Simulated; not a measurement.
# Zone-centre vibrations of C₃N₄

C₃N₄, cubic, space group P4̄3m (No. 215), a = 3.430 Å. Zone-centre modes computed with PBEsol by linear response (a plane-wave cutoff of 420 eV and 8 × 8 × 8 k-points), at the computed lattice constants. Each line is drawn with a width of 10 cm⁻¹, chosen for the plot; the lines are those of transverse modes, and the longitudinal ones of polar modes lie higher.

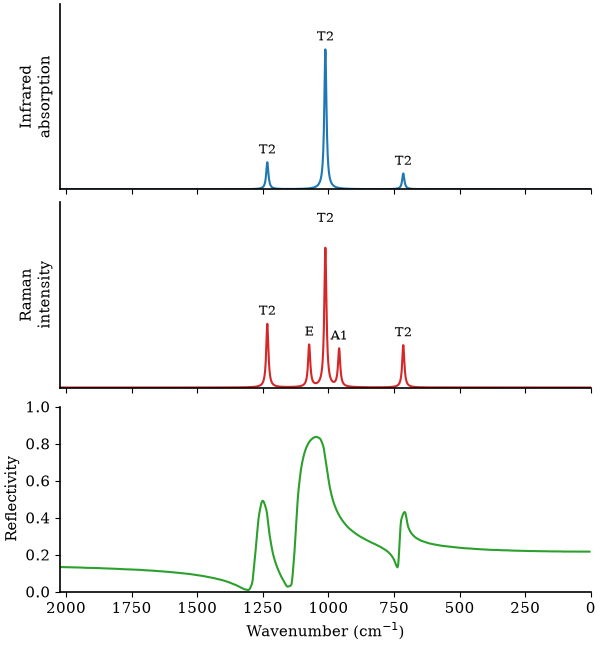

The primitive cell has seven atoms, so there are 18 optical modes at the zone centre; they fall on seven frequencies. The strongest infrared line is the T2 one at 1011.6 cm⁻¹. In the Raman spectrum the T2 mode at 1011.6 cm⁻¹ stands out. The crystal lacks a centre of inversion, which lets modes appear in both spectra: 715, 1012 and 1233 cm⁻¹. The modes at 718 and 808 cm⁻¹ have next to no strength in either spectrum. The vibrations raise the dielectric constant from 5.31 (electrons alone) to 7.48. More than 80 % of the light is reflected from about 1025 to 1075 cm⁻¹: the reststrahlen band. The reflectivity treats each mode as an oscillator whose damping is assumed to be 2 % of its frequency.

The run says nothing on whether this crystal structure is the stable one.

Measured cost: 6.2 min on 4 threads of Arm Neoverse N1, overloaded host (DFPT phonons and Raman tensors, PBEsol, C3N4, 7 atoms, k-mesh 8×8×8, cutoff 420 eV).
